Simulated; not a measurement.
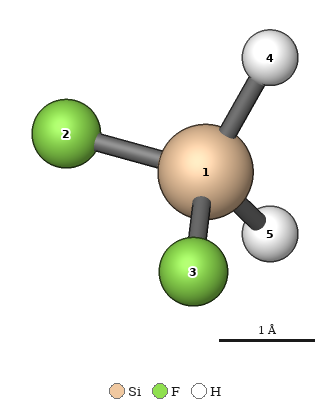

Figure 1. The structure as given in the input (ball-and-stick view, seen at an oblique angle; atoms are numbered from 1 in the order of the input). Bond lengths as drawn: F–Si 1.59 Å and H–Si 1.47 Å.

**Molecular dynamics, with input and output: SiH₂F₂**

System: SiH₂F₂.
Method: RKS PBE-d4/def2-SVP.

The geometry comes from this level: r2SCAN-D4/def2-TZVP. Figures and captions count atoms from 1; the log counts them from 0 in places.

Output
```
Functional definition: PBE
  name "PBE"
  cite "Perdew, Burke & Ernzerhof, Phys. Rev. Lett. 77, 3865 (1996) doi:10.1103/PhysRevLett.77.3865"
  parent pbe
  parameter kappa = 0.804
  parameter beta = 0.06672455060314922
  exchange = pbe_x(kappa = kappa, mu = beta*pi^2/3)
  correlation = pbe_c(beta = beta)
these checks for a lower state are left out or cut short: starts
608 factors; their error is unknown
mean field evaluation 1: about -13328.0949 eV, gradient 4.1e1 eV
mean field evaluation 2: about -13321.6362 eV, gradient 7.8e1 eV
mean field evaluation 4: about -13330.6002 eV, gradient 6.0e-1 eV
mean field evaluation 8: about -13330.5524 eV, gradient 9.8e-3 eV
mean field -13330.55237850 eV, -489.8887641369 hartree, gradient 5.9e-5 eV, S^2 0.000000; 0 other end points of the search recorded, 0 dependent functions left out
the calculation of the forces begins
reference -13330.55240363 eV, -489.8887650603 hartree; 17, 17 occupied and 39, 39 virtual orbitals, 608 factors
md step     0: t =     0.00 fs  T =  1200.0 K  F+E_penalty+E_count = -13330.60982412 eV  E_kin = 0.775560 eV  (20 SCF iters)
these checks for a lower state are left out or cut short: starts, cluster_reference, orbital_swaps, neighbouring_geometries, increment
608 factors; their error is unknown
mean field evaluation 16: about -13330.4795 eV, gradient 7.1e-2 eV
mean field -13330.47954183 eV, -489.8860874386 hartree, gradient 8.8e-6 eV, S^2 0.000000; 0 other end points of the search recorded, 0 dependent functions left out
[... from here on the field's lines of each further geometry are left out, up to the last ...]
md step     1: t =     1.00 fs  T =  1122.4 K  F+E_penalty+E_count = -13330.53699976 eV  E_kin = 0.725394 eV  (25 SCF iters, 3 dispersion substeps)
md step     2: t =     2.00 fs  T =   834.3 K  F+E_penalty+E_count = -13330.41323904 eV  E_kin = 0.539212 eV  (26 SCF iters, 3 dispersion substeps)
md step     3: t =     3.00 fs  T =   935.1 K  F+E_penalty+E_count = -13330.32136279 eV  E_kin = 0.604329 eV  (26 SCF iters, 3 dispersion substeps)
md step     4: t =     4.00 fs  T =   945.1 K  F+E_penalty+E_count = -13330.29489163 eV  E_kin = 0.610840 eV  (26 SCF iters, 3 dispersion substeps)
md step     5: t =     5.00 fs  T =   972.6 K  F+E_penalty+E_count = -13330.30679810 eV  E_kin = 0.628612 eV  (26 SCF iters, 3 dispersion substeps)
md step     6: t =     6.00 fs  T =   953.7 K  F+E_penalty+E_count = -13330.28255323 eV  E_kin = 0.616377 eV  (27 SCF iters, 3 dispersion substeps)
md step     7: t =     7.00 fs  T =  1074.7 K  F+E_penalty+E_count = -13330.19893360 eV  E_kin = 0.694596 eV  (27 SCF iters, 3 dispersion substeps)
md step     8: t =     8.00 fs  T =   795.2 K  F+E_penalty+E_count = -13330.07970419 eV  E_kin = 0.513911 eV  (27 SCF iters, 3 dispersion substeps)
md step     9: t =     9.00 fs  T =   608.1 K  F+E_penalty+E_count = -13329.97516877 eV  E_kin = 0.393014 eV  (27 SCF iters, 3 dispersion substeps)
md step    10: t =    10.00 fs  T =   594.6 K  F+E_penalty+E_count = -13329.91757921 eV  E_kin = 0.384267 eV  (29 SCF iters, 3 dispersion substeps)
md step    11: t =    11.00 fs  T =   611.0 K  F+E_penalty+E_count = -13329.91626676 eV  E_kin = 0.394893 eV  (27 SCF iters, 3 dispersion substeps)
md step    12: t =    12.00 fs  T =   757.8 K  F+E_penalty+E_count = -13329.96601335 eV  E_kin = 0.489751 eV  (27 SCF iters, 3 dispersion substeps)
md step    13: t =    13.00 fs  T =   930.5 K  F+E_penalty+E_count = -13330.06033368 eV  E_kin = 0.601356 eV  (27 SCF iters, 3 dispersion substeps)
md step    14: t =    14.00 fs  T =  1127.1 K  F+E_penalty+E_count = -13330.17918139 eV  E_kin = 0.728427 eV  (27 SCF iters, 3 dispersion substeps)
the calculation of the forces begins
reference -13330.22619485 eV, -489.8767771088 hartree; 17, 17 occupied and 39, 39 virtual orbitals, 608 factors
these checks for a lower state are left out or cut short: starts
608 factors; their error is unknown
mean field -13330.22617036 eV, -489.8767762088 hartree, gradient 1.2e-5 eV, S^2 0.000000; 0 other end points of the search recorded, 0 dependent functions left out
the calculation of the forces begins
reference -13330.22619485 eV, -489.8767771088 hartree; 17, 17 occupied and 39, 39 virtual orbitals, 608 factors
md step    15: t =    15.00 fs  T =  1214.4 K  F+E_penalty+E_count = -13330.28343645 eV  E_kin = 0.784890 eV  (10 SCF iters, 3 dispersion substeps)
```

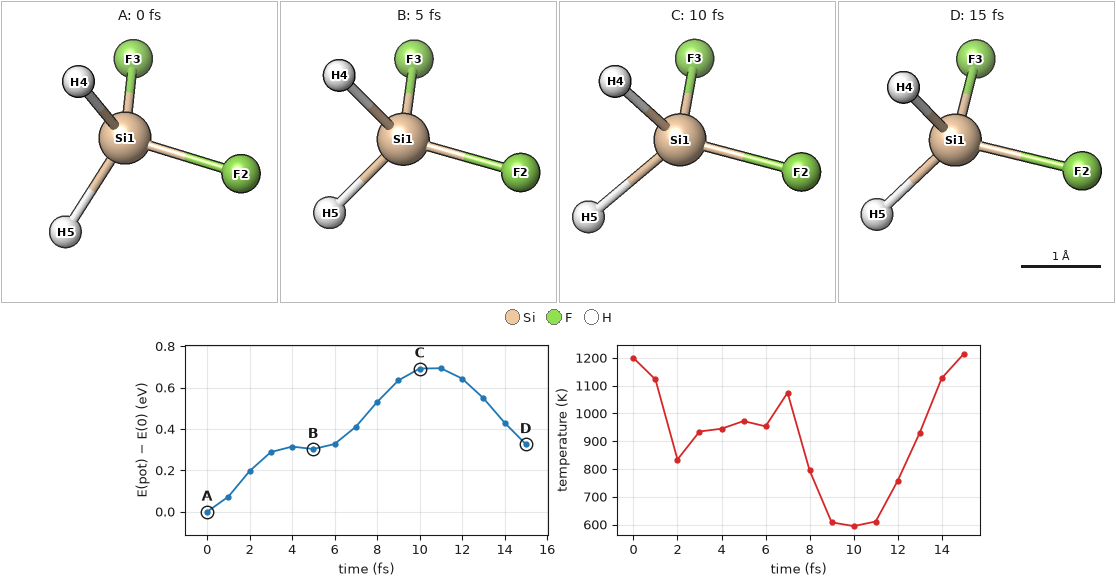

Figure 2. Frames of the molecular dynamics (ball-and-stick, seen at a tilt) above the curves, on which the letters mark them. The trajectory kept here has 16 frames over 15 fs. The temperature starts at 1200 K, ranges from 595 to 1214 K and averages 830 K over the second half. The potential energy ends 0.326 eV above its first value. After an unweighted best fit of the last frame on the first, the root-mean-square displacement is 0.16 Å.

```
Total energy: -13330.28346094 eV, -489.8788815990 hartree
Atom 0 at    -0.138857    -0.058283    -0.080232 Å, force     3.208497    -0.893048     0.652495 eV/Å
Atom 1 at     0.105427     0.098118     1.572217 Å, force    -1.058253    -0.343294    -1.348606 eV/Å
Atom 2 at     1.473191     0.008405    -0.531951 Å, force    -1.171793     0.244676    -0.015694 eV/Å
Atom 3 at    -0.905239     0.996612    -0.680639 Å, force    -0.642443     1.090159    -0.056974 eV/Å
Atom 4 at    -0.525444    -1.351505    -0.750993 Å, force    -0.336009    -0.098493     0.768779 eV/Å
Dipole moment:    -0.434163    -0.021669    -0.160884 e Å
Checks for a lower state left out: starts
```

Trajectory as extended XYZ (Å, eV, eV/Å), 16 frames, from step=0 to step=15
```
5
Properties=species:S:1:pos:R:3:forces:R:3 step=0 time_fs=0.0 energy=-13330.60982 temperature=1200.0
Si   -0.0451    0.0003   -0.0314   -1.0520   0.0062  -0.7330
F    -0.0127   -0.0194    1.5549    0.0058  -0.0190   1.5322
F     1.4544    0.0108   -0.5503    1.4395   0.0105  -0.5251
H    -0.7017    1.2438   -0.4712   -0.1975   0.3281  -0.1330
H    -0.6949   -1.2355   -0.5020   -0.1957  -0.3257  -0.1411
5
Properties=species:S:1:pos:R:3:forces:R:3 step=1 time_fs=1.0 energy=-13330.53700 temperature=1122.4
Si   -0.0491   -0.0045   -0.0302   -0.6243   1.3364  -0.8544
F    -0.0044   -0.0139    1.5527   -0.1064  -0.0096   1.6116
F     1.4501    0.0092   -0.5452    1.5907   0.0583  -0.5073
H    -0.7090    1.2401   -0.5359   -0.0562   0.0263   0.1580
H    -0.6401   -1.1876   -0.5372   -0.8038  -1.4114  -0.4079
5
Properties=species:S:1:pos:R:3:forces:R:3 step=2 time_fs=2.0 energy=-13330.41324 temperature=834.3
Si   -0.0542   -0.0093   -0.0286   -0.2128   2.4821  -1.0138
F     0.0047   -0.0087    1.5514   -0.2113  -0.0160   1.6596
F     1.4478    0.0071   -0.5419    1.5957   0.0981  -0.4439
H    -0.7169    1.2403   -0.5969    0.0892  -0.2807   0.4640
H    -0.5997   -1.1519   -0.5761   -1.2608  -2.2835  -0.6659
5
Properties=species:S:1:pos:R:3:forces:R:3 step=3 time_fs=3.0 energy=-13330.32136 temperature=935.1
Si   -0.0614   -0.0136   -0.0276    0.1211   2.9178  -1.3328
F     0.0130   -0.0032    1.5510   -0.3123  -0.0208   1.6411
F     1.4474    0.0042   -0.5404    1.4408   0.1329  -0.3302
H    -0.7221    1.2332   -0.6575    0.1615  -0.4556   0.7273
H    -0.5708   -1.1386   -0.6203   -1.4111  -2.5743  -0.7054
5
Properties=species:S:1:pos:R:3:forces:R:3 step=4 time_fs=4.0 energy=-13330.29489 temperature=945.1
Si   -0.0700   -0.0176   -0.0278    0.3282   2.5634  -1.9005
F     0.0207    0.0031    1.5504   -0.4070  -0.0210   1.5753
F     1.4490    0.0017   -0.5402    1.1603   0.1719  -0.1848
H    -0.7280    1.2147   -0.7146    0.1724  -0.5009   0.9282
H    -0.5482   -1.1507   -0.6712   -1.2540  -2.2134  -0.4182
5
Properties=species:S:1:pos:R:3:forces:R:3 step=5 time_fs=5.0 energy=-13330.30680 temperature=972.6
Si   -0.0782   -0.0204   -0.0285    0.4116   1.5859  -2.6558
F     0.0285    0.0094    1.5503   -0.4881  -0.0159   1.4741
F     1.4525   -0.0002   -0.5403    0.8207   0.2091  -0.0407
H    -0.7356    1.1878   -0.7620    0.1478  -0.4469   1.0570
H    -0.5349   -1.1863   -0.7278   -0.8919  -1.3321   0.1655
5
Properties=species:S:1:pos:R:3:forces:R:3 step=6 time_fs=6.0 energy=-13330.28255 temperature=953.7
Si   -0.0858   -0.0219   -0.0293    0.5214   0.4766  -3.2993
F     0.0362    0.0158    1.5521   -0.5583  -0.0084   1.2975
F     1.4567   -0.0015   -0.5409    0.4742   0.2438   0.0876
H    -0.7452    1.1561   -0.7984    0.1008  -0.3235   1.1191
H    -0.5273   -1.2343   -0.7865   -0.5381  -0.3885   0.7952
5
Properties=species:S:1:pos:R:3:forces:R:3 step=7 time_fs=7.0 energy=-13330.19893 temperature=1074.7
Si   -0.0935   -0.0233   -0.0307    0.7457  -0.5227  -3.6709
F     0.0437    0.0228    1.5555   -0.6243  -0.0040   1.0401
F     1.4615   -0.0023   -0.5409    0.1182   0.2793   0.1965
H    -0.7587    1.1228   -0.8212    0.0370  -0.1627   1.1106
H    -0.5200   -1.2915   -0.8437   -0.2767   0.4101   1.3236
5
Properties=species:S:1:pos:R:3:forces:R:3 step=8 time_fs=8.0 energy=-13330.07970 temperature=795.2
Si   -0.1013   -0.0248   -0.0328    1.1323  -1.3338  -3.7340
F     0.0512    0.0301    1.5588   -0.6845  -0.0050   0.7721
F     1.4668   -0.0027   -0.5412   -0.2429   0.3070   0.2853
H    -0.7710    1.0896   -0.8278   -0.0772   0.0638   1.0045
H    -0.5123   -1.3490   -0.8914   -0.1277   0.9680   1.6721
5
Properties=species:S:1:pos:R:3:forces:R:3 step=9 time_fs=9.0 energy=-13329.97517 temperature=608.1
Si   -0.1079   -0.0272   -0.0367    1.5501  -1.9052  -3.4982
F     0.0585    0.0374    1.5616   -0.7403  -0.0167   0.4713
F     1.4718   -0.0025   -0.5419   -0.5459   0.3224   0.3373
H    -0.7836    1.0612   -0.8229   -0.2102   0.3064   0.8405
H    -0.5069   -1.3954   -0.9230   -0.0537   1.2932   1.8492
5
Properties=species:S:1:pos:R:3:forces:R:3 step=10 time_fs=10.0 energy=-13329.91758 temperature=594.6
Si   -0.1144   -0.0311   -0.0420    1.9361  -2.2639  -3.0662
F     0.0667    0.0454    1.5640   -0.8004  -0.0420   0.1506
F     1.4750   -0.0015   -0.5418   -0.7773   0.3264   0.3468
H    -0.7991    1.0374   -0.8118   -0.3383   0.5306   0.6612
H    -0.5045   -1.4267   -0.9357   -0.0201   1.4489   1.9075
5
Properties=species:S:1:pos:R:3:forces:R:3 step=11 time_fs=11.0 energy=-13329.91627 temperature=611.0
Si   -0.1211   -0.0358   -0.0478    2.3307  -2.4839  -2.5405
F     0.0752    0.0548    1.5652   -0.8623  -0.0791  -0.1298
F     1.4767    0.0006   -0.5409   -0.9548   0.3281   0.3274
H    -0.8158    1.0175   -0.7939   -0.4812   0.7562   0.4622
H    -0.4981   -1.4418   -0.9295   -0.0324   1.4787   1.8807
5
Properties=species:S:1:pos:R:3:forces:R:3 step=12 time_fs=12.0 energy=-13329.96601 temperature=757.8
Si   -0.1271   -0.0404   -0.0551    2.6994  -2.5792  -1.8764
F     0.0829    0.0656    1.5664   -0.9256  -0.1298  -0.4367
F     1.4776    0.0034   -0.5389   -1.0758   0.3291   0.2796
H    -0.8346    1.0008   -0.7711   -0.6302   0.9891   0.2521
H    -0.4920   -1.4400   -0.9086   -0.0678   1.3908   1.7815
5
Properties=species:S:1:pos:R:3:forces:R:3 step=13 time_fs=13.0 energy=-13330.06033 temperature=930.5
Si   -0.1325   -0.0456   -0.0636    3.0212  -2.4512  -1.0671
F     0.0905    0.0764    1.5684   -0.9891  -0.1952  -0.7775
F     1.4776    0.0061   -0.5359   -1.1593   0.3158   0.2050
H    -0.8549    0.9886   -0.7440   -0.7598   1.1989   0.0581
H    -0.4949   -1.4199   -0.8714   -0.1130   1.1317   1.5815
5
Properties=species:S:1:pos:R:3:forces:R:3 step=14 time_fs=14.0 energy=-13330.17918 temperature=1127.1
Si   -0.1370   -0.0517   -0.0721    3.2105  -1.9251  -0.2120
F     0.0981    0.0872    1.5705   -1.0376  -0.2683  -1.0884
F     1.4763    0.0076   -0.5331   -1.2011   0.2861   0.1061
H    -0.8778    0.9871   -0.7135   -0.7813   1.2540  -0.0514
H    -0.5070   -1.3885   -0.8170   -0.1905   0.6533   1.2457
5
Properties=species:S:1:pos:R:3:forces:R:3 step=15 time_fs=15.0 energy=-13330.28344 temperature=1214.4
Si   -0.1389   -0.0583   -0.0802    3.2085  -0.8930   0.6525
F     0.1054    0.0981    1.5722   -1.0583  -0.3433  -1.3486
F     1.4732    0.0084   -0.5320   -1.1718   0.2447  -0.0157
H    -0.9052    0.9966   -0.6806   -0.6424   1.0902  -0.0570
H    -0.5254   -1.3515   -0.7510   -0.3360  -0.0985   0.7688
```

This output came from the following input.

Input file
```yaml
crystal:
  periodic: [false, false, false]
  atoms:
    - {symbol: Si, position_ang: [-0.045094, 0.000267, -0.031422]}
    - {symbol: F, position_ang: [-0.012658, -0.019370, 1.554877]}
    - {symbol: F, position_ang: [1.454384, 0.010831, -0.550301]}
    - {symbol: H, position_ang: [-0.701706, 1.243804, -0.471156]}
    - {symbol: H, position_ang: [-0.694906, -1.235533, -0.501988]}
basis:
  gaussian: {orbitals: def2-SVP}
hamiltonian: {xc: {name: PBE}, dispersion: d4}
md: {timestep: 1 fs, n_steps: 15, ensemble: nvt_langevin, temperature: 1500, initial_velocities: maxwell_boltzmann, friction: 0.01, seed: 367}
scf: {omitted_lower_state_checks: [starts]}
```

Launched with:
```bash
dft run in.yaml --threads 4 --pin off --events-out ev --progress --plain --max-ram 3916MiB
```

Summary

```csv
quantity,value
outcome,finished
mean temperature over the second half,830 K
trajectory,"15 steps, 15 fs"
ensemble,nvt_langevin
temperature in the input,1500 K
time step,1 fs
potential energy (last step),−13330.2835 eV
mean-field energy (last step),−13330.2262 eV
dispersion energy (last step),−0.0573 eV
SCF solution under orbital rotations (last step),stable
largest force (length of the vector) (last step),3.394 eV/Å
dipole moment (last step),2.23 D
hardware,"4 threads of Arm Neoverse V1, 23 GiB of memory available, shared host"
wall time,4.7 s (CPU time 16 s)
peak memory,0.27 GiB
```

Notes

So short a trajectory is not equilibrated. The logged temperature at the start can lie below the typed one, since it is counted over all degrees of freedom. The temperature stays far from the 1500 K of the thermostat over the second half: the run isn't equilibrated.
